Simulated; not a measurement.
**Angle-resolved view of the (100) face of bcc Na (8-atom slab)**

Wanted: the bands by layer, the work function or ionisation potential, and valence spectra of the (100) face of bcc Na (8-atom slab).

Calculated with an electronic-structure code; DFT, PBEsol, plane-wave PAW, default files, scalar-relativistic, in the first sound run; inputs show where later runs differ.

**1. Set-up**

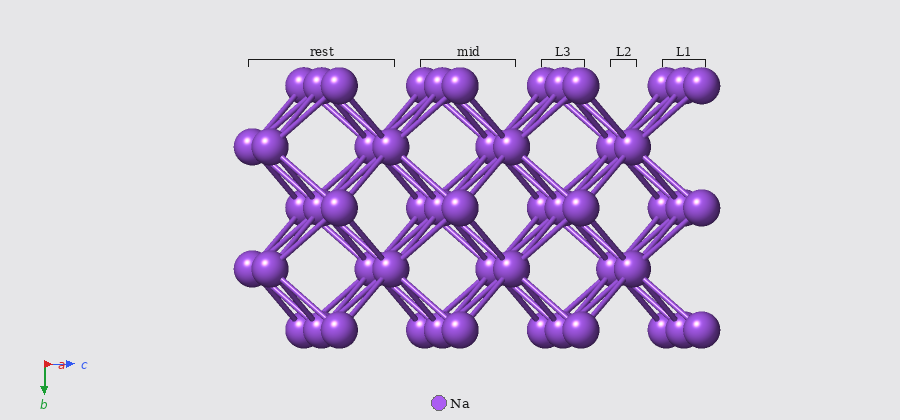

The starting structure, seen from the side, with the c axis across the page (sodium purple). 2×2×1 cells are drawn. Some periodic images of atoms are drawn too.

The cell holds 8 atoms: 8 Na. Cell: a = 4.282 Å, b = 4.282 Å, c = 27.987 Å, α = 90.0°, β = 90.0°, γ = 90.0°. It derives from Na. How the cell was made: stoichiometric; both faces alike. Regions: L1, 1 atom (1 Na); L2, 1 atom (1 Na); L3, 1 atom (1 Na); mid, 2 atoms (2 Na); rest, 3 atoms (3 Na). Vacuum lies along c.

**2. Relaxation**

Levels and vacuum steps follow bond lengths, so the atoms are relaxed first. 2 atoms are held to stand for the bulk.

Input file input.yaml:

```yaml
crystal:
  lattice:
    - [4.282, 0.0, 0.0]
    - [0.0, 4.282, 0.0]
    - [0.0, 0.0, 27.987]
  atoms:
    - { symbol: Na, position: [1.0, 1.0, 0.767749312] }
    - { symbol: Na, position: [0.5, 0.5, 0.691249509] }
    - { symbol: Na, position: [1.0, 1.0, 0.614749705] }
    - { symbol: Na, position: [0.5, 0.5, 0.538249902] }
    - { symbol: Na, position: [1.0, 1.0, 0.461750098] }
    - { symbol: Na, position: [0.5, 0.5, 0.385250295] }
    - { symbol: Na, position: [1.0, 1.0, 0.308750491] }
    - { symbol: Na, position: [0.5, 0.5, 0.232250688] }
kpoints:
  mp_grid: { grid: [8, 8, 1] }
scf:
  occupations: { method: fermi_dirac, width: 0.05 }
  n_extra_bands: 8
hamiltonian:
  xc: pbesol
  pseudopotentials: { kind: paw }
output:
  forces: true
  write_potential: true
  volumetric_format: []
relax:
  f_tol: 0.03
  max_steps: 45
  constraints: [{ sites: [3, 4] }]
```

The run is started by

```
$ dft run input.yaml --threads 4 --pin off --max-ram 10240MiB --backend cpu --events-out ev --progress --plain --runs-dir out
```

Numbers of over 12 decimals in the logs are rounded to 6 here.

The program printed:

```text
scf.n_extra_bands = 8 over 36 filled bands (N_el = 72.0): the run solves 44 bands
Engine: dft, x86_64-unknown-linux-gnu
Pseudopotentials: kind: paw
Pseudopotential: Na, paw, valence charge 9, recommended cutoff 420 eV (normal), Na.paw
Functional definition: PBEsol
  exchange = pbesol_x
  correlation = pbesol_c
Crystal: 8 atoms, lattice volume = 513.156 Å³
Basis set: ecut = 420 eV, 9965 PW (Γ), exchange–correlation on 60×60×384 points (8 copies of the dense FFT grid, shifted against one another)
Bands: 44, of which v1, the nominal top of the filled ones, is band 36 counted from 1 (35 counted from 0)
Symmetry: 16 space group operations
Space group: P4/nmm (ITA 129), of the structure as read, at distance tolerance 8.0e-5 Å
k-points: 15 of 64
Non-local potential: Na, projectors of the file, l = 0: 3, l = 1: 2, l = 2: 1
PAW form: soft (Blöchl's): semilocal exchange-correlation on the pseudo side does not see the compensation charge
PAW frozen core: Na, regenerated for the run's functional, and the local potential with it (the file was generated under x = pbe(κ = 0.804, μ = 0.219515), c = pbe(β = 0.066725))
PAW one-centre angular grid: Na, 110 points (default); XC on 64 Gauss nodes
Initial density: superposition of atomic densities (neutral atoms: chi_scale 0, normalization atom), corrected by the library's trained network
Initial wavefunctions: pseudopotential atomic-orbital guess
Functional: x = pbesol(κ = 0.804, μ = 0.123457), c = pbesol(β = 0.046)
SCF iter   1: F=—  HF=-11806.427952 eV  |F-HF|=—  |Δ(HF+E_count)|=         —  Δρ=1.98e-3  dr2=7.74e-1  ethr=1.77e-3  ⟨swp⟩=10.7  Hψ=3365  notcnv=0  defer=3
preconditioner: auto → LDOS  [metal: Δε(μ)=0.072 eV  Ē_g=2.818 eV  σ=0.050 eV  W_gap=0.34  n_scr=60 (ndim 8)  ℏωp=4.6 eV  f_vac=0.353  D(μ)=4.69/eV (n_scr^D=10)  β→1.0]
SCF iter   2: F=—  HF=-11806.393419 eV  |F-HF|=—  |Δ(HF+E_count)|=   3.45e-2  Δρ=1.13e-3  dr2=1.10e-2  ethr=1.08e-3  ⟨swp⟩=1.8  Hψ=812  notcnv=0  defer=6
SCF iter   3: F=—  HF=-11806.391096 eV  |F-HF|=—  |Δ(HF+E_count)|=   2.32e-3  Δρ=7.33e-4  dr2=2.29e-3  ethr=1.53e-5  ⟨swp⟩=2.1  Hψ=1226  notcnv=0  defer=12
SCF iter   4: F=—  HF=-11806.390141 eV  |F-HF|=—  |Δ(HF+E_count)|=   9.55e-4  Δρ=1.09e-4  dr2=2.31e-4  ethr=3.18e-6  ⟨swp⟩=2.0  Hψ=1118  notcnv=0  defer=12
iter 5 did not close the SCF: its close was put off for the readings that it lacked (scf_convergence_deferred on its scf_iter line)
SCF iter   5: F=-11806.390109 eV  HF=-11806.390111 eV  |F-HF|=1.97e-6  |Δ(HF+E_count)|=   2.99e-5  Δρ=1.87e-5  dr2=6.20e-6  ethr=3.21e-7  ⟨swp⟩=2.7  Hψ=1000  notcnv=0  defer=12
SCF iter   6: F=-11806.390111 eV  HF=-11806.390111 eV  |F-HF|=3.49e-7  |Δ(HF+E_count)|=   2.51e-7  Δρ=2.89e-6  dr2=4.30e-7  ethr=8.61e-9  ⟨swp⟩=8.3  Hψ=4472  notcnv=0
SCF 1 converged in 6 iterations: F = -11806.390111 eV  dr2 = 4.30e-7
  Residual-converged pass: ⟨swp⟩=1.2  Hψ=724  notcnv=0  max |occ|·‖R‖ = 6.5e-9 eV (tolerance 1.0e-8 eV)  dr2=4.30e-7  dr2_onsite=2.36e-9  max |Δocc| = 3.0e-12
  greatest PAW one-centre occupation: 0.999 electrons in one spin orbital (limit 2), on the Na atom at site 7 (counted from 0), in its partial waves of l = 0
relax step   1: F+E_penalty+E_count = -11806.39011058 eV  Δ(F+E_penalty+E_count) = +0.000e0 eV  max|allowed force component| = 5.032e-2 eV/Å  Δτ_max = 0.0000 Å  (6 SCF iters, dr2 threshold 2.25e-5 eV, accepted)
Initial density: handed on by an earlier stage of this run
Initial wavefunctions: those handed on with the density
iter 1 solved again at ethr=5.14e-6 eV; its pass at ethr=3.10e-3 eV (dr2=3.70e-3 eV) is discarded
SCF iter   1: F=—  HF=-11806.393960 eV  |F-HF|=—  |Δ(HF+E_count)|=         —  Δρ=1.76e-4  dr2=2.56e-3  ethr=5.14e-6  ⟨swp⟩=1.9  Hψ=1944  notcnv=0  defer=12
preconditioner: auto → LDOS  [insulator: Δε(μ)=0.124 eV  Ē_g=2.799 eV  σ=0.050 eV  W_gap=0.51  n_scr=60 (ndim 8)  ℏωp=4.6 eV  f_vac=0.357  D(μ)=3.47/eV (n_scr^D=8)  ε∞_Penn≈3.7  β→1.0]
SCF iter   2: F=—  HF=-11806.393860 eV  |F-HF|=—  |Δ(HF+E_count)|=   9.98e-5  Δρ=3.55e-5  dr2=7.58e-5  ethr=3.56e-6  ⟨swp⟩=1.5  Hψ=666  notcnv=0  defer=12
SCF iter   3: F=—  HF=-11806.393682 eV  |F-HF|=—  |Δ(HF+E_count)|=   1.78e-4  Δρ=1.39e-5  dr2=5.50e-6  ethr=1.05e-7  ⟨swp⟩=1.7  Hψ=679  notcnv=0  defer=12
SCF iter   4: F=—  HF=-11806.393683 eV  |F-HF|=—  |Δ(HF+E_count)|=   1.04e-6  Δρ=8.11e-6  dr2=3.48e-7  ethr=7.63e-9  ⟨swp⟩=2.0  Hψ=1068  notcnv=0  defer=12
SCF iter   5: F=-11806.393683 eV  HF=-11806.393683 eV  |F-HF|=1.69e-8  |Δ(HF+E_count)|=   5.45e-8  Δρ=1.62e-6  dr2=2.94e-8  ethr=1.39e-10  ⟨swp⟩=8.7  Hψ=4061  notcnv=0
SCF 2 converged in 5 iterations: F = -11806.393683 eV  dr2 = 2.94e-8
relax step   2: F+E_penalty+E_count = -11806.39368289 eV  Δ(F+E_penalty+E_count) = -3.572e-3 eV  max|allowed force component| = 4.289e-2 eV/Å  Δτ_max = 0.0418 Å  (5 SCF iters, accepted)
SCF iter   1: F=—  HF=-11806.403766 eV  |F-HF|=—  |Δ(HF+E_count)|=         —  Δρ=8.07e-4  dr2=6.63e-2  ethr=7.12e-4  ⟨swp⟩=6.0  Hψ=1722  notcnv=0  defer=5
preconditioner: auto → LDOS  [metal: Δε(μ)=0.082 eV  Ē_g=2.844 eV  σ=0.050 eV  W_gap=0.38  n_scr=60 (ndim 8)  ℏωp=4.6 eV  f_vac=0.370  D(μ)=4.43/eV (n_scr^D=10)  β→1.0]
SCF iter   2: F=—  HF=-11806.402565 eV  |F-HF|=—  |Δ(HF+E_count)|=   1.20e-3  Δρ=2.20e-4  dr2=1.51e-3  ethr=9.21e-5  ⟨swp⟩=1.7  Hψ=811  notcnv=0  defer=14
SCF iter   3: F=—  HF=-11806.402599 eV  |F-HF|=—  |Δ(HF+E_count)|=   3.45e-5  Δρ=1.00e-4  dr2=1.09e-4  ethr=2.10e-6  ⟨swp⟩=1.9  Hψ=710  notcnv=0  defer=14
SCF iter   4: F=—  HF=-11806.402624 eV  |F-HF|=—  |Δ(HF+E_count)|=   2.42e-5  Δρ=9.61e-5  dr2=2.40e-5  ethr=1.51e-7  ⟨swp⟩=2.0  Hψ=1204  notcnv=0  defer=14
SCF iter   5: F=—  HF=-11806.402437 eV  |F-HF|=—  |Δ(HF+E_count)|=   1.87e-4  Δρ=8.14e-6  dr2=1.17e-6  ethr=3.33e-8  ⟨swp⟩=2.0  Hψ=1199  notcnv=0  defer=14
SCF iter   6: F=-11806.402437 eV  HF=-11806.402437 eV  |F-HF|=4.07e-8  |Δ(HF+E_count)|=   3.35e-7  Δρ=1.55e-6  dr2=8.04e-8  ethr=1.39e-10  ⟨swp⟩=8.8  Hψ=4189  notcnv=0
SCF 3 converged in 6 iterations: F = -11806.402437 eV  dr2 = 8.04e-8
  Residual-converged pass: ⟨swp⟩=1.0  Hψ=720  notcnv=0  max |occ|·‖R‖ = 7.0e-9 eV (tolerance 1.0e-8 eV)  dr2=8.04e-8  dr2_onsite=7.83e-10  max |Δocc| = 4.3e-11
relax step   3: F+E_penalty+E_count = -11806.40243703 eV  Δ(F+E_penalty+E_count) = -8.754e-3 eV  max|allowed force component| = 8.179e-3 eV/Å  Δτ_max = 0.1946 Å  (6 SCF iters, accepted)
SCF iter   1: F=—  HF=-11806.403074 eV  |F-HF|=—  |Δ(HF+E_count)|=         —  Δρ=2.17e-4  dr2=6.65e-3  ethr=6.75e-5  ⟨swp⟩=3.8  Hψ=1195  notcnv=0  defer=14
preconditioner: auto → LDOS  [metal: Δε(μ)=0.081 eV  Ē_g=2.843 eV  σ=0.050 eV  W_gap=0.38  n_scr=60 (ndim 8)  ℏωp=4.6 eV  f_vac=0.373  D(μ)=4.49/eV (n_scr^D=10)  β→1.0]
SCF iter   2: F=—  HF=-11806.402847 eV  |F-HF|=—  |Δ(HF+E_count)|=   2.26e-4  Δρ=4.64e-5  dr2=1.04e-4  ethr=9.24e-6  ⟨swp⟩=1.2  Hψ=783  notcnv=0  defer=14
SCF iter   3: F=—  HF=-11806.402850 eV  |F-HF|=—  |Δ(HF+E_count)|=   3.10e-6  Δρ=1.55e-5  dr2=3.48e-6  ethr=1.44e-7  ⟨swp⟩=1.9  Hψ=685  notcnv=0  defer=14
SCF iter   4: F=—  HF=-11806.402740 eV  |F-HF|=—  |Δ(HF+E_count)|=   1.10e-4  Δρ=1.28e-5  dr2=6.03e-7  ethr=4.84e-9  ⟨swp⟩=2.0  Hψ=1152  notcnv=0  defer=14
SCF iter   5: F=-11806.402740 eV  HF=-11806.402740 eV  |F-HF|=3.60e-8  |Δ(HF+E_count)|=   2.48e-7  Δρ=2.90e-6  dr2=5.19e-8  ethr=1.39e-10  ⟨swp⟩=6.5  Hψ=4150  notcnv=0
SCF 4 converged in 5 iterations: F = -11806.402740 eV  dr2 = 5.19e-8
relax step   4: F+E_penalty+E_count = -11806.40273970 eV  Δ(F+E_penalty+E_count) = -3.027e-4 eV  max|allowed force component| = 4.094e-3 eV/Å  Δτ_max = 0.0380 Å  (5 SCF iters, accepted)
NSCF: frozen V_eff on 15 k-points
the band table was solved once a step of the walk had ended and its energy, with any forces and stress, was formed, with the checks that follow a solve (3220 applications of the Hamiltonian). They found nothing against the state; the energy, forces and stress were not computed again (output.eigenvalues in the input reference)
WARN: The output density's exchange-correlation potential varies sharply where the density is thin. Do not read a vacuum level from v_tot or v_xc, or from such a field of the output density. On a cell that repeats whose density bears no net charge and no dipole along the vacuum's axis use v_es (v_loc + v_h of the components); under efield.dipole_correction with no amplitude use v_es + v_field, which holds any externa [...]
SCF converged after 5 iterations
Free energy (F): -11806.402740 eV
Harris-Foulkes:  -11806.402740 eV  (|F-HF|=3.60e-8)
Internal energy: -11806.367400 eV  (E = F + TS)
E sigma→0 (E₀):  -11806.385070 eV
Entropy (-TS):   -0.035340 eV (-4.418 meV/atom)
Fermi energy:    -0.063655 eV
--- Per-component energies (eV) ---
  E_band       = -2058.105430
  E_kinetic    = 960.111329
  E_local      = -31882.057500  (includes V_loc(G=0)·N_el)
  E_nonlocal   = 926.573746
  E_hartree    = 14318.790084
  E_xc         = -299.873123
  E_vxc        = -387.553863  (∫ρ·V_xc dr)
  E_paw        = -2027.694112  (= ΣΔE_a)
  E_vpaw       = -312.787641  (= ΣTr[D̂ρ^β])
  E_aug_tail   = -0.000203  (compensation charges beyond the density's cutoff)
  E_ewald      = 6197.344828
  E_core_change = 0.437550  (= ΣΔE_core)
  E_smearing   = -0.035340  (= −TS)
  E_closure    = -0.000000  (closes the sum)
  Σ components = -11806.402740   (vs F -11806.402740, Δ=0.00e0)
--- Forces (eV/Å), atoms counted from 1 ---
  atom   1  Na     0.00000000     0.00000000     0.00042136
  atom   2  Na     0.00000000     0.00000000    -0.00278158
  atom   3  Na     0.00000000     0.00000000     0.00409384
  atom   4  Na     0.00000000     0.00000000    -0.02546867
  atom   5  Na     0.00000000     0.00000000     0.02546867
  atom   6  Na     0.00000000     0.00000000    -0.00409384
  atom   7  Na     0.00000000     0.00000000     0.00278158
  atom   8  Na     0.00000000     0.00000000    -0.00042136
  max |Σ_I F_I| component: 8.67e-19 eV/Å
--- Band table (eV; the first three rows and the last of 15) ---
  k-point 0: bands = [... 32 lower, -3.2106, -2.8945, -2.3327, -1.6167, -0.7541, 0.1500, 1.0255, 1.9492, ... 4 higher]
  k-point 1: bands = [... 32 lower, -3.0788, -2.7633, -2.2026, -1.4881, -0.6272, 0.2744, 1.1460, 2.0624, ... 4 higher]
  k-point 2: bands = [... 32 lower, -2.6854, -2.3718, -1.8144, -1.1038, -0.2484, 0.6429, 1.3369, 1.4307, ... 4 higher]
  k-point 14: bands = [... 32 lower, 0.6603, 0.6603, 0.9418, 0.9418, 1.1076, 1.1076, 1.4131, 1.4131, ... 4 higher]
--- Relaxed structure (4 steps of the walk, 4 accepted, 0 SCFs on fresh bases) ---
  F+E_penalty+E_count = -11806.40273970 eV   max|allowed force component| = 4.094e-3 eV/Å
  atoms:
    - { symbol: Na, position: [1.0, 1.0, 0.757942] }
    - { symbol: Na, position: [0.5, 0.5, 0.685219] }
    - { symbol: Na, position: [1.0, 1.0, 0.612090] }
    - { symbol: Na, position: [0.5, 0.5, 0.538250] }
    - { symbol: Na, position: [1.0, 1.0, 0.461750098] }
    - { symbol: Na, position: [0.5, 0.5, 0.387910] }
    - { symbol: Na, position: [1.0, 1.0, 0.314781] }
    - { symbol: Na, position: [0.5, 0.5, 0.242058] }
```

Elapsed: 8.3 s, on 4 threads of Intel Xeon 6975P-C (Granite Rapids), shared host; peak memory 1 GiB; 32 s of CPU time.

Step by step:

| step | energy less that of the first step (eV) | largest force component (eV/Å) |
| --- | --- | --- |
| 1 | 0.0000 | 0.0503 |
| 2 | -0.0036 | 0.0429 |
| 3 | -0.0123 | 0.0082 |
| 4 | -0.0126 | 0.0041 |

Forces are held to the 16 operations that the run works with; a distortion that breaks them can't arise in this run.

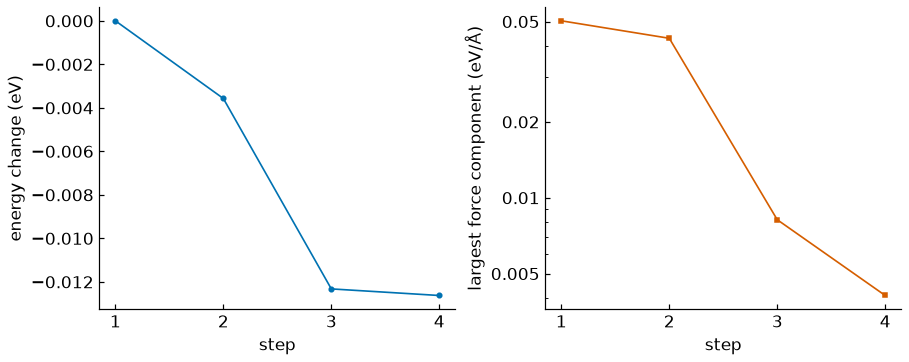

Energy and largest force along the relaxation.

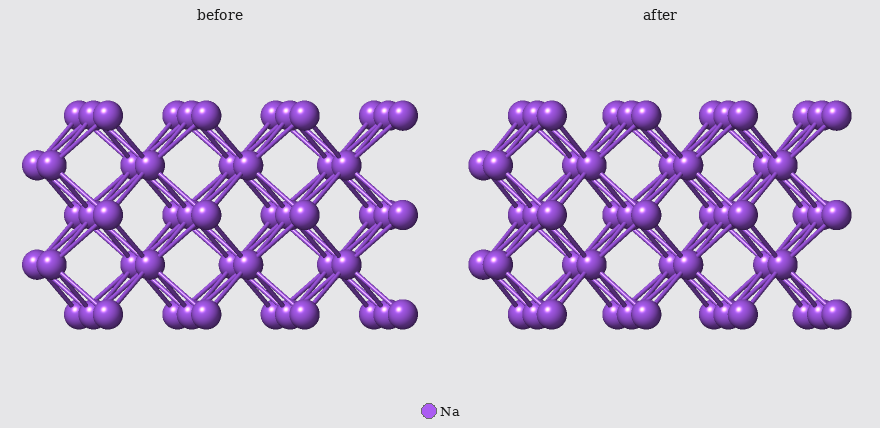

The structure before and after the relaxation, drawn at the same scale.

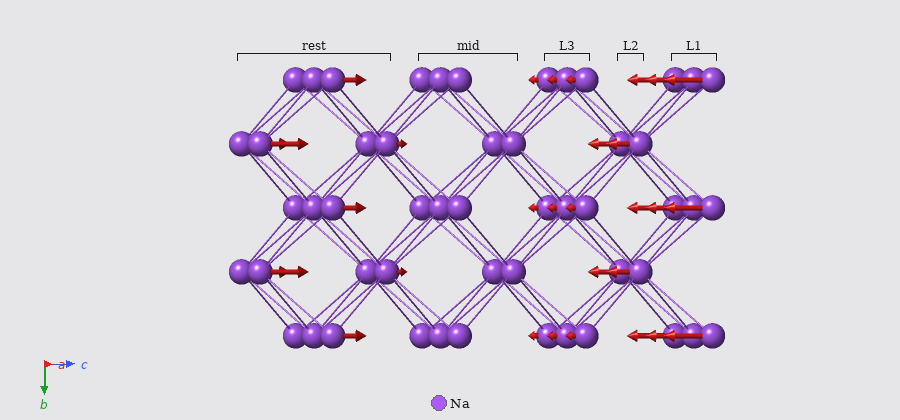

Displacements in the relaxation, exaggerated; the longest in the cell stands for 0.27 Å. 2×2×1 cells are drawn. Some periodic images of atoms are drawn too.

The atoms that moved most (Å):

| atom | dx | dy | dz | length |
| --- | --- | --- | --- | --- |
| Na1 | 0.000 | 0.000 | -0.274 | 0.274 |
| Na8 | 0.000 | 0.000 | 0.274 | 0.274 |
| Na7 | 0.000 | 0.000 | 0.169 | 0.169 |
| Na2 | 0.000 | 0.000 | -0.169 | 0.169 |
| Na3 | 0.000 | 0.000 | -0.074 | 0.074 |
| Na6 | 0.000 | 0.000 | 0.074 | 0.074 |

The relaxed structure:

```cif
data_structure
_symmetry_space_group_name_H-M 'P 1'
_symmetry_Int_Tables_number 1
_cell_length_a 4.2820
_cell_length_b 4.2820
_cell_length_c 27.9870
_cell_angle_alpha 90.000
_cell_angle_beta 90.000
_cell_angle_gamma 90.000
_cell_volume 513.16
loop_
_atom_site_label
_atom_site_type_symbol
_atom_site_fract_x
_atom_site_fract_y
_atom_site_fract_z
_atom_site_occupancy
Na1 Na 0.00000 0.00000 0.75794 1
Na2 Na 0.50000 0.50000 0.68522 1
Na3 Na 0.00000 0.00000 0.61209 1
Na4 Na 0.50000 0.50000 0.53825 1
Na5 Na 0.00000 0.00000 0.46175 1
Na6 Na 0.50000 0.50000 0.38791 1
Na7 Na 0.00000 0.00000 0.31478 1
Na8 Na 0.50000 0.50000 0.24206 1
```

Numbers from this step:

- free energy: -11806.4027 eV
- energy at zero smearing: -11806.3851 eV
- smearing term TS: 0.03534 eV
- Fermi energy: -0.06366 eV
- symmetry operations: 16
- work function, upper face: 2.683 eV
- work function, lower face: 2.683 eV

The relaxation ends 1.6 meV an atom lower, with a largest force component of 0.0041 eV/Å on the free atoms.

(Part 1 of 3 ends here.)

[Logs are printed without paths, hosts, clocks, repeated set-up lines and the standing remarks that a program may print on its own settings, such as how far it seeks lower states.]

[Hosts, paths, dates, database ids (printed as entryN), source tags and the programs' standing remarks are cut or masked in the printed files.]

[Maps of the electrostatic potential energy from the program leave out the sawtooth potential of an applied field or a dipole correction, so their vacuum need not be flat; work functions include it.]
